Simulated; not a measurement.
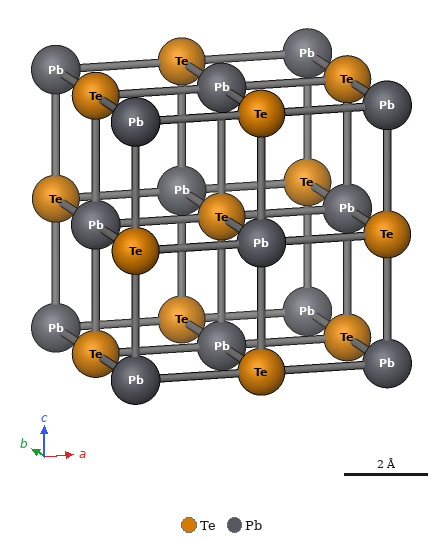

The input geometry (ball-and-stick view of the cell 4 times as large as that of the calculation, set on its symmetry axes, seen slightly off an axis).

Run report: PbTe, single-point calculation

System: PbTe (Fm-3m, 2 atoms in the cell).
Method: DFT, r2SCAN, PAW with the program's default frozen-core files, scalar-relativistic; levels at fixed fractional wave vectors of a strained or displaced cell, no spin polarisation.

The structure derives from an entry of the Crystallography Open Database. It belongs to a series of runs on one base structure; here: under 4 GPa.

### Input
```yaml
crystal:
  lattice:
    - [3.1831556106, 3.1831556106, 0.0]
    - [-3.1831556106, 3.1831556106, 0.0]
    - [0.0, 3.1831556106, 3.1831556106]
  atoms:
    - { symbol: Te, position: [0.5, 0.5, 0.0] }
    - { symbol: Pb, position: [0.0, 0.0, 0.0] }
kpoints:
  mp_grid: { grid: [6, 6, 6] }
scf:
  occupations: { method: fixed }
  convergence: { dr2_threshold: 1.0e-10 }
hamiltonian:
  xc: r2scan
  pseudopotentials: { kind: paw }
output:
  forces: true
  stress: true
  eigenstates:
    kpoints:
      - [0.0, 0.0, 0.0]
      - [0.5, 0.0, 0.0]
      - [0.0, 0.5, 0.5]
      - [0.0, -0.5, 0.0]
      - [0.5, 0.0, 0.5]
      - [-0.5, -0.5, -0.5]
      - [-0.5, 0.5, 0.0]
      - [0.0, 0.0, -0.5]
  eigenvalues: true
```

Command:
```bash
dft run input.yaml --threads 1 --pin off --max-ram 3072MiB --backend cpu --events-out ev --progress --plain --runs-dir out
```

### What the program printed
```
Engine: dft, x86_64-unknown-linux-gnu
Pseudopotentials: kind: paw
Pseudopotential: Te, paw, valence charge 16, recommended cutoff 500 eV (meta_gga), Te.paw
Pseudopotential: Pb, paw, valence charge 14, recommended cutoff 500 eV (meta_gga), Pb.paw
Functional definition: r2SCAN
  parameter k0 = 0.174
  parameter k1 = 0.065
  parameter a1 = 4.9479
  exchange = r2scan_x(k0 = k0, k1 = k1, a1 = a1)
  correlation = r2scan_c
Crystal: 2 atoms, lattice volume = 64.507 Å³
Basis set: ecut = 500 eV, 1639 PW (Γ), exchange–correlation on 144×144×144 points (64 copies of the dense FFT grid, shifted against one another)
Bands: 19, of which v1, the nominal top of the filled ones, is band 15 counted from 1 (14 counted from 0)
Symmetry: 48 space group operations
Space group: Fm-3m (ITA 225), of the structure as read, at distance tolerance 4.0e-5 Å
k-points: 16 of 216
Non-local potential: Te, projectors of the file, l = 0: 2, l = 1: 2, l = 2: 2, l = 3: 2
Non-local potential: Pb, projectors of the file, l = 0: 2, l = 1: 2, l = 2: 2, l = 3: 2
PAW form: soft (Blöchl's): semilocal exchange-correlation on the pseudo side does not see the compensation charge
PAW frozen core: Te, regenerated for the run's functional (the file was generated under x = pbe(κ = 0.804, μ = 0.2195149727645171), c = pbe(β = 0.06672455060314922))
PAW frozen core: Pb, regenerated for the run's functional (the file was generated under x = pbe(κ = 0.804, μ = 0.2195149727645171), c = pbe(β = 0.06672455060314922))
PAW one-centre angular grid: Te, 590 points (default); XC on 160 Gauss nodes
PAW one-centre angular grid: Pb, 590 points (default); XC on 160 Gauss nodes
Initial density: superposition of atomic densities (neutral atoms: chi_scale 0, normalization atom), corrected by the library's trained network
Initial wavefunctions: pseudopotential atomic-orbital guess
Functional: x = r2scan, c = r2scan; τ floored in thin density (d = 2e-4 eV/Å³)
SCF iter   1: F=—  HF=-18916.619918 eV  |F-HF|=—  |Δ(HF+E_count)|=         —  Δρ=5.00e-3  dr2=1.14e-2  dr2_τ=9.20e-4  ethr=1.77e-3  ⟨swp⟩=4.9  Hψ=1314  notcnv=0  defer=24
preconditioner: auto → none  [insulator: Δε(μ)=0.884 eV  Ē_g=15.668 eV  n_scr=14 (ndim 8)  ℏωp=20.7 eV  f_vac=0.010  ε∞_Penn≈2.7]
SCF iter   2: F=—  HF=-18916.625824 eV  |F-HF|=—  |Δ(HF+E_count)|=   5.91e-3  Δρ=1.44e-3  dr2=1.37e-3  dr2_τ=8.54e-5  ethr=3.79e-5  ⟨swp⟩=2.9  Hψ=655  notcnv=0  defer=26
SCF iter   3: F=—  HF=-18916.626071 eV  |F-HF|=—  |Δ(HF+E_count)|=   2.47e-4  Δρ=5.17e-4  dr2=1.06e-4  dr2_τ=1.00e-5  ethr=4.58e-6  ⟨swp⟩=2.8  Hψ=436  notcnv=0  defer=26
SCF iter   4: F=—  HF=-18916.626116 eV  |F-HF|=—  |Δ(HF+E_count)|=   4.49e-5  Δρ=2.04e-4  dr2=1.61e-5  dr2_τ=3.81e-7  ethr=3.52e-7  ⟨swp⟩=2.0  Hψ=551  notcnv=0  defer=26
SCF iter   5: F=—  HF=-18916.626126 eV  |F-HF|=—  |Δ(HF+E_count)|=   1.01e-5  Δρ=5.42e-5  dr2=8.65e-7  dr2_τ=2.36e-8  ethr=5.37e-8  ⟨swp⟩=2.0  Hψ=384  notcnv=0  defer=14
SCF iter   6: F=—  HF=-18916.626126 eV  |F-HF|=—  |Δ(HF+E_count)|=   1.12e-7  Δρ=7.13e-6  dr2=2.35e-8  dr2_τ=5.27e-10  ethr=2.88e-9  ⟨swp⟩=2.0  Hψ=384  notcnv=0
SCF iter   7: F=—  HF=-18916.626126 eV  |F-HF|=—  |Δ(HF+E_count)|=   5.24e-9  Δρ=3.50e-6  dr2=7.11e-9  dr2_τ=8.62e-11  ethr=7.83e-11  ⟨swp⟩=2.1  Hψ=545  notcnv=0
SCF iter   8: F=—  HF=-18916.626126 eV  |F-HF|=—  |Δ(HF+E_count)|=   1.16e-9  Δρ=9.70e-7  dr2=5.52e-10  dr2_τ=4.09e-12  ethr=2.37e-11  ⟨swp⟩=2.0  Hψ=536  notcnv=0
SCF iter   9: F=-18916.626126 eV  HF=-18916.626126 eV  |F-HF|=7.28e-12  |Δ(HF+E_count)|=  1.60e-10  Δρ=1.20e-7  dr2=7.75e-12  dr2_τ=1.48e-13  ethr=1.00e-12  ⟨swp⟩=7.2  Hψ=1655  notcnv=0
SCF 1 converged in 9 iterations: F = -18916.626126 eV  dr2 = 7.75e-12
  greatest PAW one-centre occupation: 0.997 electrons in one spin orbital (limit 2), on the Te atom at site 0 (counted from 0), in its partial waves of l = 2
```

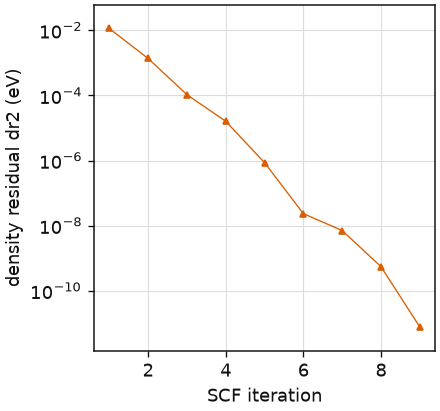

Convergence of the self-consistent field: density residual dr2 against the SCF iteration. The residual falls at every step.

```
NSCF: frozen V_eff on 8 k-points
SCF converged after 9 iterations
Free energy (F): -18916.626126 eV
Harris-Foulkes:  -18916.626126 eV  (|F-HF|=7.28e-12)
Internal energy: -18916.626126 eV  (E = F + TS)
E sigma→0 (E₀):  -18916.626126 eV
Fermi energy:    9.360615 eV
--- Per-component energies (eV) ---
  E_band       = -319.843313
  E_kinetic    = 469.043280
  E_local      = -2320.399979  (includes V_loc(G=0)·N_el)
  E_nonlocal   = 40.668440
  E_hartree    = 1232.001746
  E_xc         = -324.697602
  E_vxc        = -258.164291  (∫ρ·V_xc dr)
  E_paw        = -15118.692412  (= ΣΔE_a)
  E_vpaw       = -732.299895  (= ΣTr[D̂ρ^β])
  E_aug_tail   = -0.000018  (compensation charges beyond the density's cutoff)
  E_vtau       = 17.305690  (kinetic-family band-sum trace: ∫τ·v_τ [+ j·A + Jᵃ·Aᵃ] dr)
  E_ewald      = -2895.799938
  E_core_change = 1.250358  (= ΣΔE_core)
  E_smearing   = -0.000000  (= −TS)
  E_closure    = 0.000000  (closes the sum)
  Σ components = -18916.626126   (vs F -18916.626126, Δ=0.00e0)
--- Forces (eV/Å), atoms counted from 1 ---
  atom   1  Te     0.00000000     0.00000000    -0.00000000
  atom   2  Pb    -0.00000000     0.00000000    -0.00000000
  max |Σ_I F_I| component: 2.12e-30 eV/Å
--- Stress (GPa, compression-positive) ---
        3.972577       0.000000      -0.000000
       -0.000000       3.972577       0.000000
       -0.000000      -0.000000       3.972577
  P = ⅓ Tr σ = 3.9726 GPa (39.726 kbar)
--- Band table (eV; the first three rows and the last of 16) ---
  k-point 0: bands = ["-27.8578", "-27.8578", "-27.8487", "-27.8487", "-27.8487", "-8.1764", "-8.1764", "-8.1655", "-8.1655", "-8.1655", "-3.5955", "3.8382", "7.6369", "7.6369", "7.6369", "13.7209", "13.7209", "13.7209", "15.4144"]
  k-point 1: bands = ["-27.8578", "-27.8577", "-27.8488", "-27.8484", "-27.8484", "-8.1933", "-8.1731", "-8.1684", "-8.1583", "-8.1583", "-3.2425", "2.8592", "7.1760", "7.1760", "8.8328", "11.2466", "13.8455", "13.8455", "14.1515"]
  k-point 2: bands = ["-27.8580", "-27.8574", "-27.8490", "-27.8478", "-27.8478", "-8.2383", "-8.1744", "-8.1664", "-8.1428", "-8.1428", "-2.3070", "1.9069", "6.0703", "6.4058", "6.4058", "13.0759", "14.0972", "14.6717", "14.6717"]
  k-point 15: bands = ["-27.8579", "-27.8573", "-27.8483", "-27.8482", "-27.8476", "-8.2294", "-8.1855", "-8.1573", "-8.1544", "-8.1387", "-1.5973", "0.6808", "5.5490", "5.6843", "8.7563", "10.9613", "14.2378", "14.5803", "16.2829"]
```

### Results in brief

```json
{"quantity": "outcome", "value": "converged"}
{"quantity": "space group (tolerance 0.01 Å)", "value": "Fm-3m (225)"}
{"quantity": "electrons treated", "value": "30"}
{"quantity": "free energy", "value": "−18916.6261 eV"}
{"quantity": "Fermi energy", "value": "9.361 eV"}
{"quantity": "gap on the k-point mesh", "value": "0.91 eV"}
{"quantity": "pressure", "value": "3.97 GPa"}
{"quantity": "largest force (length of the vector)", "value": "under 0.001 eV/Å"}
{"quantity": "hardware", "value": "1 thread of Intel Xeon (Granite Rapids), 64 GiB of memory available, shared host"}
{"quantity": "wall time", "value": "2.9 s"}
{"quantity": "peak memory", "value": "0.57 GiB"}
```

### Notes

Spin–orbit coupling is left out, which matters for Pb.
